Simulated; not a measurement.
# Angle-resolved view of monolayer T-TaS2, part 3 of 3

How far below the vacuum do the levels of monolayer T-TaS2 lie, and where along the normal do they sit? The plain 1×1 cell leaves out the charge-density wave that the real sheet forms. Spin–orbit coupling is left out of the bands unless a step names it.

DFT, PBEsol, plane-wave PAW, scalar-relativistic; PAW set soft_1.

So far, work function, upper face (eV): step 2 (relaxing the atoms) 4.89.

## Step 3: Layer-resolved bands, DOS and potential (continued)

The intensity has structure finer than the step of the table below, so its rows give means over 1 eV, whole bins alone (the curve runs from -16.6 to 1.38 eV). Peaks (eV: height): S K-beta -3.9: 99.8, -2.7: 86.5; S K-beta, E along x -5.1: 86.9, -3.9: 98.8; S K-beta, E along y -5.1: 86.9, -3.9: 98.8; S K-beta, E along z -4.1: 107, -2.7: 106; S L2,3 -13.1: 98.7.

Shapes are the site's partial DOS without matrix elements, which overweights lines from ligand s bands. The intensity by emission energy less the core level's binding energy, zero at the Fermi level; means over each step; values in % of the unpolarised maximum:

| emission energy less the core level's binding energy (eV) | S K-beta | S K-beta, E along x | S K-beta, E along y | S K-beta, E along z | S L2,3 | Ta L-beta5 |
| --- | --- | --- | --- | --- | --- | --- |
| -16 | 0.345 | 0.327 | 0.327 | 0.382 | 0.132 | 12.9 |
| -15 | 0.658 | 0.545 | 0.545 | 0.883 | 3.26 | 17.7 |
| -14 | 1.53 | 1.34 | 1.34 | 1.92 | 16.9 | 23.2 |
| -13 | 2.11 | 1.81 | 1.81 | 2.69 | 69.6 | 26.5 |
| -12 | 0.980 | 0.888 | 0.888 | 1.16 | 3.12 | 26.1 |
| -11 | 0.940 | 0.938 | 0.938 | 0.944 | 0.198 | 25.1 |
| -10 | 1.27 | 1.29 | 1.29 | 1.22 | 0.0879 | 26.9 |
| -9 | 1.96 | 2.04 | 2.04 | 1.80 | 0.0534 | 32.5 |
| -8 | 3.82 | 4.13 | 4.13 | 3.18 | 0.0431 | 43.2 |
| -7 | 14.7 | 17.3 | 17.3 | 9.31 | 0.278 | 59.5 |
| -6 | 43.9 | 46.2 | 46.2 | 39.2 | 2.59 | 78.9 |
| -5 | 75.8 | 78.2 | 78.2 | 71.2 | 2.23 | 94.6 |
| -4 | 91.0 | 88.2 | 88.2 | 96.6 | 3.70 | 99.2 |
| -3 | 79.5 | 74.2 | 74.2 | 90.1 | 1.97 | 91.2 |
| -2 | 60.2 | 55.7 | 55.7 | 69.4 | 0.649 | 78.5 |
| -1 | 20.2 | 19.5 | 19.5 | 21.4 | 0.409 | 66.5 |
| 0 | 9.79 | 8.46 | 8.46 | 12.0 | 0.248 | 53.6 |

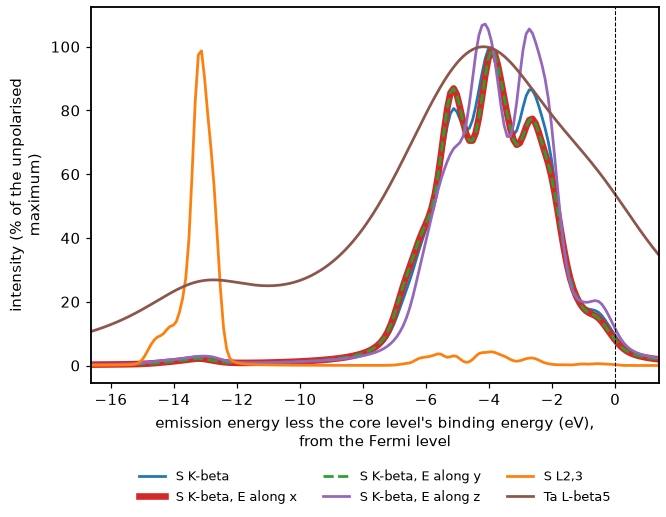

Intensity, plotted against emission energy less the core level's binding energy.

Shapes are the site's partial DOS without matrix elements, which overweights lines from ligand s bands. Emission peaks, by row:

| line | energy (eV) | height (%) |
| --- | --- | --- |
| S K-beta | -5.1 | 80.66 |
| S K-beta | -3.95 | 100 |
| S K-beta | -2.7 | 86.73 |
| S K-beta, E along x | -5.15 | 87.01 |
| S K-beta, E along x | -3.9 | 99 |
| S K-beta, E along x | -2.65 | 77.53 |
| S K-beta, E along y | -5.15 | 87.01 |
| S K-beta, E along y | -3.9 | 99 |
| S K-beta, E along y | -2.65 | 77.53 |
| S K-beta, E along z | -4.15 | 107.3 |
| S K-beta, E along z | -2.75 | 105.6 |
| S K-beta, E along z | -0.6 | 20.36 |
| S L2,3 | -13.15 | 100 |
| Ta L-beta5 | -4.2 | 100 |

The spectra weight each projected shell by its atomic cross section (Dirac–Hartree–Slater) and angular factor, for linear light with the analyser at 0° from the polarisation. Broadening, on top of any smearing of the DOS itself: a Gaussian of 0.45 eV and a Lorentzian of 0.2 eV plus 0 times the binding energy (full widths), Fermi edge at 77 K. Each atom is damped by exp[−depth/(λ cos θ)], θ = 30° from the normal, λ from the universal curve. The files freeze Ta 4f, so the spectra stop above those lines. Curves are cut 10 eV under the photon energy, above any shell that the free atom's threshold puts out of reach, or at the lower edge of the window: 11.2 eV at 21.2 eV, 16.6 eV at 40.8 eV, 16.6 eV at 900 eV, 16.6 eV at 1486.7 eV and 16.6 eV at 5950 eV. A star in tables and legends marks shells that hold the states left over by the projection (1.1 % of the filled ones), a stand-in for orbitals that the files don't project on. Dipole terms alone, which is rough above 3 keV; no background, satellites or final-state effects.

Share of each shell in the spectrum's area (%), by photon energy:

| shell | 21.2 eV | 40.8 eV | 900 eV | 1486.7 eV | 5950 eV |
| --- | --- | --- | --- | --- | --- |
| S 3s | 0.0 | 16.8 | 38.2 | 38.5 | 45.5 |
| S 3p | 51.7 | 9.9 | 29.2 | 17.6 | 4.3 |
| Ta 6s | 0.0 | 0.1 | 1.2 | 1.6 | 5.0 |
| Ta 5d | 48.0 | 73.0 | 31.2 | 42.1 | 44.6 |

Cross sections used, in Mb an electron:

| shell | 21.2 eV | 40.8 eV | 900 eV | 1486.7 eV | 5950 eV |
| --- | --- | --- | --- | --- | --- |
| S 3s | - | 0.21 | 0.0028 | 9.8e-4 | 3.4e-5 |
| S 3p | 1.1 | 0.14 | 0.0011 | 2.5e-4 | 2.5e-6 |
| Ta 6s | 0.025 | 0.013 | 5.0e-4 | 2.3e-4 | 2.0e-5 |
| Ta 5d | 5.2 | 1.4 | 0.0029 | 0.0012 | 4.0e-5 |

Regions along c: top from 10.1 to 14.5 Å, middle from 8.4 to 9.6 Å.

States with weight above 0.08 nearest the zero at K of the zone, within the window kept, -6.9 to 4.5 eV (levels that the program groups as degenerate share a row):

| E (eV) | weight, total | weight, top | weight, middle | spin |
| --- | --- | --- | --- | --- |
| -3.65 | 2.00 | 0.54 | 0.58 | down |
| -3.65 | 2.00 | 0.54 | 0.58 | up |
| -3.50 | 1.00 | 0.39 | 0.04 | down |
| -3.50 | 1.00 | 0.39 | 0.04 | up |
| 1.30 | 1.00 | 0.06 | 0.60 | down |
| 1.30 | 1.00 | 0.06 | 0.60 | up |
| 1.65 | 2.00 | 0.32 | 1.02 | down |
| 1.65 | 2.00 | 0.32 | 1.02 | up |
| 4.41 | 2.00 | 0.37 | 0.83 | down |
| 4.41 | 2.00 | 0.37 | 0.83 | up |

States with weight above 0.08 nearest the zero at Γ of the zone, within the window kept, -6.9 to 4.5 eV (levels that the program groups as degenerate share a row):

| E (eV) | weight, total | weight, top | weight, middle | spin |
| --- | --- | --- | --- | --- |
| -4.00 | 2.00 | 0.34 | 0.78 | down |
| -4.00 | 2.00 | 0.34 | 0.78 | up |
| -2.67 | 1.00 | 0.30 | 0.13 | down |
| -2.67 | 1.00 | 0.30 | 0.13 | up |
| -0.77 | 2.00 | 0.75 | 0.08 | down |
| -0.77 | 2.00 | 0.75 | 0.08 | up |
| 0.04 | 2.00 | 0.15 | 1.10 | down |
| 0.04 | 2.00 | 0.15 | 1.10 | up |
| 0.41 | 1.00 | 0.23 | 0.25 | down |
| 0.41 | 1.00 | 0.23 | 0.25 | up |

States with weight above 0.08 nearest the zero at M of the zone, within the window kept, -6.9 to 4.5 eV (levels that the program groups as degenerate share a row):

| E (eV) | weight, total | weight, top | weight, middle | spin |
| --- | --- | --- | --- | --- |
| -2.86 | 1.00 | 0.30 | 0.20 | down |
| -2.86 | 1.00 | 0.30 | 0.20 | up |
| -2.01 | 1.00 | 0.35 | 0.08 | down |
| -2.01 | 1.00 | 0.35 | 0.08 | up |
| -1.14 | 1.00 | 0.20 | 0.32 | down |
| -1.14 | 1.00 | 0.20 | 0.32 | up |
| 2.47 | 1.00 | 0.01 | 0.84 | down |
| 2.47 | 1.00 | 0.01 | 0.84 | up |
| 3.03 | 1.00 | 0.04 | 0.69 | down |
| 3.03 | 1.00 | 0.04 | 0.69 | up |

The largest force component on a free atom is 0.174 eV/Å. The relaxation held a dispersion term that this run leaves out, so the two needn't agree; the term doesn't enter the levels. The work function differs by 0.16 eV from that of the relaxation's coarser mesh, a measure of the mesh error. The starting moments died away, so the state found is non-magnetic. At the Fermi level the DOS is 1.66 states/eV a cell, and on the broadened curves Ta 5d holds 70 % of the total there.

## Step 4: Summary of results

```yaml
work_function: 5.05 eV
```

In words: The Fermi level of monolayer T-TaS2 lies 5.05 eV below the vacuum. At 21.2 eV the valence spectrum has its highest listed peaks within 10.8 eV at 0.5 eV (Ta 5d), 2.6 eV (S 3p), 4.0 eV (Ta 5d) and 5.2 eV (S 3p). At 1486.7 eV the valence spectrum has its highest listed peaks within 13 eV at 2.6 eV (mixed, S 3p leading), 4.0 eV (Ta 5d) and 5.2 eV (Ta 5d), and the deeper S 3s line at 13.2 eV is higher still. The shell named is the one with most of the intensity, cross sections included, not always the one with most states there. This material forms a charge-density wave below an ordering temperature, which the 1×1 cell can't hold. The in-plane lattice is the parent's, not this functional's own. Small or evenly spaced maxima in the DOS and spectra can be ripples of the k-mesh. Spin–orbit coupling is left out, which matters for the heavy atoms here.

Wall times of the underlying runs (TaS2, 3 atoms, cutoff 420 eV), all on 4 threads of Arm Neoverse V2, shared host:

| run | level | k-mesh | wall time |
| --- | --- | --- | --- |
| relaxation of atoms | PBEsol+D3(BJ), spin-polarised | 6×6×1 | 4.1 s |
| SCF, states at listed k-points and DOS | PBEsol, spin-polarised | 12×12×1 | 5.6 s |

[Logs are printed without paths, hosts, clocks, repeated set-up lines and the standing remarks that a program may print on its own settings, such as how far it seeks lower states.]

[Hosts, paths, dates, database ids (printed as entryN), source tags and the programs' standing remarks are cut or masked in the printed files.]

[Maps of the electrostatic potential energy from the program leave out the sawtooth potential of an applied field or a dipole correction, so their vacuum need not be flat; work functions include it.]
